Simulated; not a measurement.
## Run report: Ti$_{6}$O, geometry relaxation (part 1 of 3)

The run: geometry relaxation of Ti$_{6}$O (slab, 7 atoms in the cell). Method and program: DFT PBE, scalar-relativistic, plane waves, PAW, PAW set soft_1, no spin polarisation.

The structure derives from an entry of the Crystallography Open Database. The input holds or restrains some coordinates. Forces given for the steps count only the free coordinates. Figures and captions count atoms from 1; the log counts them from 0 in places.

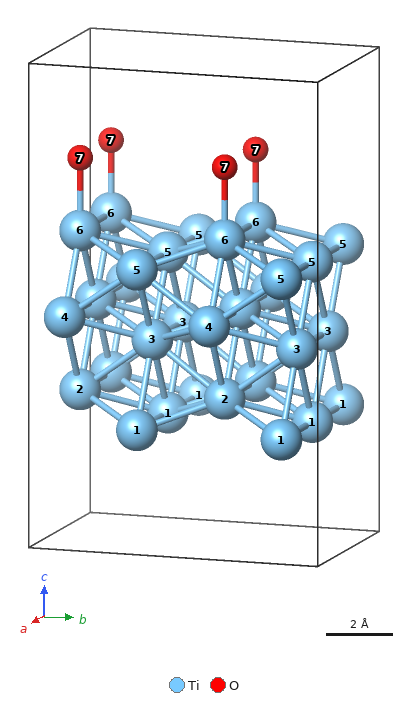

Figure 1. The starting structure (ball-and-stick view of the 2 × 2 repeat of the cell, with the vacuum cut short, seen slightly off an axis; atoms are numbered from 1 in the order of the input). An atom can appear more than once, as a periodic image. Near neighbours in the periodic cell (some may lie outside the picture): Ti has 8 Ti at 2.88 to 2.94 Å; Ti has 10 Ti at 2.83 to 2.94 Å; Ti has 12 Ti at 2.83 to 2.94 Å; Ti has 1 O at 2.26 Å and 8 Ti at 2.83 to 2.94 Å; O has 1 Ti at 2.26 Å.

## The input
```yaml
crystal:
  lattice:
    - [2.9381632086, 0.0, 0.0]
    - [0.0, 4.6504654178, 0.0]
    - [0.0, 0.0, 21.2842240647]
  atoms:
    - { symbol: Ti, position: [0.0, 0.75, 0.1879326203] }
    - { symbol: Ti, position: [0.5, 0.25, 0.2277825419] }
    - { symbol: Ti, position: [0.5, 0.75, 0.3074823851] }
    - { symbol: Ti, position: [0.0, 0.25, 0.3461291958] }
    - { symbol: Ti, position: [0.0, 0.75, 0.4220680041] }
    - { symbol: Ti, position: [0.5, 0.25, 0.4596937166] }
    - { symbol: O, position: [0.5, 0.25, 0.5658756471] }
basis:
  ecutwfc: 420
kpoints:
  mp_grid: { grid: [9, 6, 1] }
hamiltonian:
  xc: pbe
  pseudopotentials: { kind: paw, paw: { folder: soft_1 } }
scf:
  occupations: { method: gaussian, width: 0.1 }
output:
  forces: true
  eigenvalues: true
relax:
  adjacent_minimum: "off"
  f_tol: 0.025
  max_steps: 16
  constraints: [{ sites: [0, 1, 2, 3, 4, 5] }, { sites: [6], fix: xy }]
efield:
  axis: 3
  dipole_correction: true
  ramp_width: 0.04
```

Run as:
```bash
dft run input.yaml --threads 2 --pin off --max-ram 6144MiB --backend cpu --events-out ev --progress --plain --runs-dir out
```

## Log
```
Engine: dft, aarch64-unknown-linux-gnu
Pseudopotentials: kind: paw
Pseudopotential: Ti, paw, valence charge 12, recommended cutoff 420 eV (normal), [file]
Pseudopotential: O, paw, valence charge 6, recommended cutoff 420 eV (normal), [file]
Functional definition: PBE
  parameter kappa = 0.804
  parameter beta = 0.06672455060314922
  exchange = pbe_x(kappa = kappa, mu = beta*pi^2/3)
  correlation = pbe_c(beta = beta)
Crystal: 7 atoms, lattice volume = 290.824 Å³
Basis set: ecut = 420 eV, 5681 PW (Γ), exchange–correlation on 40×64×288 points (8 copies of the dense FFT grid, shifted against one another)
Bands: 47, of which v1, the nominal top of the filled ones, is band 39 counted from 1 (38 counted from 0)
Symmetry: 4 space group operations
Space group: Pmm2 (ITA 25), of the structure as read, at distance tolerance 6.6e-5 Å
k-points: 20 of 54
Non-local potential: Ti, projectors of the file, l = 0: 3, l = 1: 2, l = 2: 3, l = 3: 1
Non-local potential: O, projectors of the file, l = 0: 2, l = 1: 2, l = 2: 1
PAW form: soft (Blöchl's): semilocal exchange-correlation on the pseudo side does not see the compensation charge
PAW one-centre angular grid: Ti, 590 points (default); XC on 64 Gauss nodes
PAW one-centre angular grid: O, 110 points (default); XC on 64 Gauss nodes
Initial density: superposition of atomic densities (neutral atoms: chi_scale 0, normalization atom)
Initial wavefunctions: pseudopotential atomic-orbital guess
Functional: x = pbe(κ = 0.804, μ = 0.2195149727645171), c = pbe(β = 0.06672455060314922)
SCF iter   1: F=—  HF=-15565.092375 eV  |F-HF|=—  |Δ(HF+E_count)|=         —  Δρ=7.64e-2  dr2=8.01e1  ethr=3.10e-3  p=-0.000 e·Å  D=-9.64e-8 V/Å  ΔV_dip=0.00 eV  dr2_dipole=3.46e1  V_vac-E_F(+/−)=8.17/8.17 eV  ⟨swp⟩=9.1  Hψ=4250  notcnv=0
efield: sawtooth ramp at fractional position 0.8569 (placed from the atoms, in the widest stretch of the axis that holds none; the zero of the levels goes with the place), width 0.0400; the density the first Hamiltonian is built on has a dipole p = -0.000 e·Å; the dipole correction subtracts the counter field D = -9.64e-8 V/Å, which shifts the + side's vacuum level by +0.00 eV against the − side's; the planar-averaged density in the ramp window peaks in size at 5.7e-7 e/Å³
preconditioner: auto → LDOS  [metal: Δε(μ)=0.043 eV  Ē_g=3.682 eV  σ=0.100 eV  W_gap=0.23  n_scr=42 (ndim 8)  ℏωp=11.9 eV  f_vac=0.504  D(μ)=9.40/eV (n_scr^D=56)  β→1.0]
SCF iter   2: F=—  HF=-15621.945270 eV  |F-HF|=—  |Δ(HF+E_count)|=    5.69e1  Δρ=2.12e-1  dr2=7.43e2  ethr=3.10e-3  p=-1.406 e·Å  D=-8.75e-1 V/Å  ΔV_dip=18.62 eV  dr2_dipole=4.74e2  V_vac-E_F(+/−)=18.74/0.13 eV  ⟨swp⟩=11.3  Hψ=4431  notcnv=0  defer=36  recentre
SCF iter   3: F=—  HF=-15561.624998 eV  |F-HF|=—  |Δ(HF+E_count)|=    6.03e1  Δρ=4.92e-2  dr2=4.43e1  ethr=3.10e-3  p=-0.042 e·Å  D=-2.60e-2 V/Å  ΔV_dip=0.55 eV  dr2_dipole=2.86e1  V_vac-E_F(+/−)=7.31/6.76 eV  ⟨swp⟩=7.0  Hψ=3470  notcnv=0  defer=13
SCF iter   4: F=—  HF=-15560.506805 eV  |F-HF|=—  |Δ(HF+E_count)|=    1.12e0  Δρ=8.27e-2  dr2=6.31e1  ethr=3.10e-3  p=-0.334 e·Å  D=-2.08e-1 V/Å  ΔV_dip=4.43 eV  dr2_dipole=1.58e1  V_vac-E_F(+/−)=9.04/4.61 eV  ⟨swp⟩=5.0  Hψ=1851  notcnv=0  defer=33
SCF iter   5: F=—  HF=-15559.647276 eV  |F-HF|=—  |Δ(HF+E_count)|=   8.60e-1  Δρ=2.92e-2  dr2=5.88e0  ethr=3.10e-3  p=-0.289 e·Å  D=-1.80e-1 V/Å  ΔV_dip=3.83 eV  dr2_dipole=2.04e-1  V_vac-E_F(+/−)=8.61/4.78 eV  ⟨swp⟩=3.9  Hψ=1459  notcnv=0  defer=13
SCF iter   6: F=—  HF=-15559.487961 eV  |F-HF|=—  |Δ(HF+E_count)|=   1.59e-1  Δρ=3.05e-2  dr2=7.10e0  ethr=3.10e-3  p=-0.350 e·Å  D=-2.18e-1 V/Å  ΔV_dip=4.63 eV  dr2_dipole=1.84e0  V_vac-E_F(+/−)=8.96/4.32 eV  ⟨swp⟩=2.5  Hψ=1539  notcnv=0  defer=14
SCF iter   7: F=—  HF=-15559.749621 eV  |F-HF|=—  |Δ(HF+E_count)|=   2.62e-1  Δρ=5.44e-2  dr2=3.38e1  ethr=3.10e-3  p=-0.402 e·Å  D=-2.50e-1 V/Å  ΔV_dip=5.33 eV  dr2_dipole=1.51e1  V_vac-E_F(+/−)=9.27/3.95 eV  ⟨swp⟩=1.9  Hψ=1052  notcnv=0  defer=14  recentre
SCF iter   8: F=—  HF=-15559.473266 eV  |F-HF|=—  |Δ(HF+E_count)|=   2.76e-1  Δρ=1.97e-2  dr2=5.62e0  ethr=3.10e-3  p=-0.336 e·Å  D=-2.09e-1 V/Å  ΔV_dip=4.46 eV  dr2_dipole=3.41e0  V_vac-E_F(+/−)=8.73/4.27 eV  ⟨swp⟩=2.5  Hψ=1294  notcnv=0  defer=13
SCF iter   9: F=—  HF=-15559.443811 eV  |F-HF|=—  |Δ(HF+E_count)|=   2.95e-2  Δρ=1.15e-2  dr2=1.82e0  ethr=3.10e-3  p=-0.353 e·Å  D=-2.20e-1 V/Å  ΔV_dip=4.68 eV  dr2_dipole=1.18e0  V_vac-E_F(+/−)=8.80/4.12 eV  ⟨swp⟩=1.4  Hψ=1026  notcnv=0  defer=10
SCF iter  10: F=—  HF=-15559.418272 eV  |F-HF|=—  |Δ(HF+E_count)|=   2.55e-2  Δρ=8.39e-3  dr2=7.66e-1  ethr=2.33e-3  p=-0.374 e·Å  D=-2.33e-1 V/Å  ΔV_dip=4.96 eV  dr2_dipole=4.77e-1  V_vac-E_F(+/−)=8.92/3.96 eV  ⟨swp⟩=1.7  Hψ=1015  notcnv=0  defer=11
SCF iter  11: F=—  HF=-15559.396723 eV  |F-HF|=—  |Δ(HF+E_count)|=   2.15e-2  Δρ=3.92e-3  dr2=1.95e-1  ethr=9.82e-4  p=-0.394 e·Å  D=-2.45e-1 V/Å  ΔV_dip=5.22 eV  dr2_dipole=1.11e-1  V_vac-E_F(+/−)=9.05/3.83 eV  ⟨swp⟩=2.1  Hψ=1274  notcnv=0  defer=16
SCF iter  12: F=—  HF=-15559.394763 eV  |F-HF|=—  |Δ(HF+E_count)|=   1.96e-3  Δρ=9.13e-4  dr2=7.88e-3  ethr=2.50e-4  p=-0.404 e·Å  D=-2.51e-1 V/Å  ΔV_dip=5.35 eV  dr2_dipole=3.64e-3  V_vac-E_F(+/−)=9.10/3.74 eV  ⟨swp⟩=1.6  Hψ=1069  notcnv=0  defer=17
SCF iter  13: F=—  HF=-15559.395144 eV  |F-HF|=—  |Δ(HF+E_count)|=   3.81e-4  Δρ=6.51e-4  dr2=7.88e-4  ethr=1.01e-5  p=-0.402 e·Å  D=-2.50e-1 V/Å  ΔV_dip=5.32 eV  dr2_dipole=3.59e-4  V_vac-E_F(+/−)=9.08/3.75 eV  ⟨swp⟩=2.0  Hψ=1187  notcnv=0  defer=17
SCF iter  14: F=—  HF=-15559.395088 eV  |F-HF|=—  |Δ(HF+E_count)|=   5.55e-5  Δρ=2.27e-4  dr2=7.03e-4  ethr=1.01e-6  p=-0.404 e·Å  D=-2.51e-1 V/Å  ΔV_dip=5.34 eV  dr2_dipole=3.41e-4  V_vac-E_F(+/−)=9.08/3.74 eV  ⟨swp⟩=2.3  Hψ=1293  notcnv=0  defer=17
SCF iter  15: F=—  HF=-15559.395092 eV  |F-HF|=—  |Δ(HF+E_count)|=   3.08e-6  Δρ=1.80e-4  dr2=3.58e-4  ethr=9.01e-7  p=-0.404 e·Å  D=-2.51e-1 V/Å  ΔV_dip=5.35 eV  dr2_dipole=1.64e-4  V_vac-E_F(+/−)=9.08/3.74 eV  ⟨swp⟩=1.2  Hψ=932  notcnv=0  defer=17
SCF iter  16: F=-15559.395085 eV  HF=-15559.395086 eV  |F-HF|=1.18e-6  |Δ(HF+E_count)|=   5.31e-6  Δρ=2.73e-5  dr2=4.01e-6  ethr=2.00e-8  p=-0.404 e·Å  D=-2.51e-1 V/Å  ΔV_dip=5.35 eV  dr2_dipole=5.54e-7  V_vac-E_F(+/−)=9.08/3.73 eV  ⟨swp⟩=16.4  Hψ=5166  notcnv=0
SCF 1 converged in 16 iterations: F = -15559.395085 eV  dr2 = 4.01e-6
  greatest PAW one-centre occupation: 0.999 electrons in one spin orbital (limit 2), on the Ti atom at site 3 (counted from 0), in its partial waves of l = 0
relax step   1: F+E_penalty+E_count = -15559.39508505 eV  Δ(F+E_penalty+E_count) = +0.000e0 eV  max|allowed force component| = 4.651e0 eV/Å  Δτ_max = 0.0000 Å  (16 SCF iters, dr2 threshold 1.56e-5 eV, accepted)
Initial density: handed on by an earlier stage of this run
Initial wavefunctions: those handed on with the density
SCF iter   1: F=—  HF=-15560.542130 eV  |F-HF|=—  |Δ(HF+E_count)|=         —  Δρ=2.48e-2  dr2=6.60e0  ethr=3.10e-3  p=-0.404 e·Å  D=-2.51e-1 V/Å  ΔV_dip=5.35 eV  dr2_dipole=2.93e0  V_vac-E_F(+/−)=9.16/3.81 eV  ⟨swp⟩=3.0  Hψ=1840  notcnv=0  defer=17
efield: sawtooth ramp at fractional position 0.8569 (handed on by an earlier solve), width 0.0400; the density the first Hamiltonian is built on has a dipole p = -0.404 e·Å; the dipole correction subtracts the counter field D = -2.51e-1 V/Å, which shifts the + side's vacuum level by +5.35 eV against the − side's; the planar-averaged density in the ramp window peaks in size at 5.5e-6 e/Å³
preconditioner: auto → LDOS  [metal: Δε(μ)=0.043 eV  Ē_g=3.104 eV  σ=0.100 eV  W_gap=0.23  n_scr=42 (ndim 8)  ℏωp=11.9 eV  f_vac=0.525  D(μ)=8.67/eV (n_scr^D=54)  β→1.0]
SCF iter   2: F=—  HF=-15561.028972 eV  |F-HF|=—  |Δ(HF+E_count)|=   4.87e-1  Δρ=6.29e-2  dr2=5.58e1  ethr=3.10e-3  p=-0.440 e·Å  D=-2.73e-1 V/Å  ΔV_dip=5.82 eV  dr2_dipole=2.65e1  V_vac-E_F(+/−)=9.39/3.57 eV  ⟨swp⟩=2.6  Hψ=1554  notcnv=0  defer=21  recentre
SCF iter   3: F=—  HF=-15560.432836 eV  |F-HF|=—  |Δ(HF+E_count)|=   5.96e-1  Δρ=1.37e-2  dr2=2.66e0  ethr=3.10e-3  p=-0.403 e·Å  D=-2.51e-1 V/Å  ΔV_dip=5.33 eV  dr2_dipole=1.26e0  V_vac-E_F(+/−)=9.12/3.78 eV  ⟨swp⟩=2.8  Hψ=1692  notcnv=0  defer=18
SCF iter   4: F=—  HF=-15560.386586 eV  |F-HF|=—  |Δ(HF+E_count)|=   4.62e-2  Δρ=5.25e-3  dr2=6.26e-2  ethr=3.10e-3  p=-0.401 e·Å  D=-2.49e-1 V/Å  ΔV_dip=5.31 eV  dr2_dipole=4.13e-3  V_vac-E_F(+/−)=9.05/3.74 eV  ⟨swp⟩=1.3  Hψ=1058  notcnv=0  defer=16
SCF iter   5: F=—  HF=-15560.385017 eV  |F-HF|=—  |Δ(HF+E_count)|=   1.57e-3  Δρ=6.10e-3  dr2=1.47e-1  ethr=8.02e-5  p=-0.395 e·Å  D=-2.46e-1 V/Å  ΔV_dip=5.23 eV  dr2_dipole=4.62e-2  V_vac-E_F(+/−)=8.97/3.74 eV  ⟨swp⟩=3.0  Hψ=1513  notcnv=0  defer=17
SCF iter   6: F=—  HF=-15560.377385 eV  |F-HF|=—  |Δ(HF+E_count)|=   7.63e-3  Δρ=1.57e-3  dr2=1.28e-2  ethr=8.02e-5  p=-0.398 e·Å  D=-2.48e-1 V/Å  ΔV_dip=5.27 eV  dr2_dipole=4.85e-3  V_vac-E_F(+/−)=9.00/3.74 eV  ⟨swp⟩=1.9  Hψ=1017  notcnv=0  defer=17
SCF iter   7: F=—  HF=-15560.376943 eV  |F-HF|=—  |Δ(HF+E_count)|=   4.42e-4  Δρ=1.76e-4  dr2=1.55e-4  ethr=1.64e-5  p=-0.398 e·Å  D=-2.48e-1 V/Å  ΔV_dip=5.27 eV  dr2_dipole=1.63e-5  V_vac-E_F(+/−)=9.00/3.73 eV  ⟨swp⟩=1.9  Hψ=1066  notcnv=0  defer=17
SCF iter   8: F=—  HF=-15560.376923 eV  |F-HF|=—  |Δ(HF+E_count)|=   1.99e-5  Δρ=1.24e-4  dr2=6.05e-5  ethr=1.28e-7  p=-0.398 e·Å  D=-2.48e-1 V/Å  ΔV_dip=5.27 eV  dr2_dipole=2.25e-5  V_vac-E_F(+/−)=9.00/3.73 eV  ⟨swp⟩=13.5  Hψ=4761  notcnv=0
SCF iter   9: F=-15560.376919 eV  HF=-15560.376921 eV  |F-HF|=1.97e-6  |Δ(HF+E_count)|=   1.86e-6  Δρ=2.06e-5  dr2=2.53e-6  ethr=7.76e-8  p=-0.398 e·Å  D=-2.48e-1 V/Å  ΔV_dip=5.27 eV  dr2_dipole=6.12e-7  V_vac-E_F(+/−)=9.00/3.73 eV  ⟨swp⟩=6.7  Hψ=2859  notcnv=0
SCF 2 converged in 9 iterations: F = -15560.376919 eV  dr2 = 2.53e-6
relax step   2: F+E_penalty+E_count = -15560.37691947 eV  Δ(F+E_penalty+E_count) = -9.818e-1 eV  max|allowed force component| = 5.365e0 eV/Å  Δτ_max = 0.1950 Å  (9 SCF iters, dr2 threshold 1.00e-4 eV, accepted)
```

Cost: the PBE relaxation behind this (7 atoms in its input) took 1.8 min of wall time on 2 threads of Arm Neoverse V2, with a peak memory of 0.58 GiB. The host was shared, and the program was a development build.
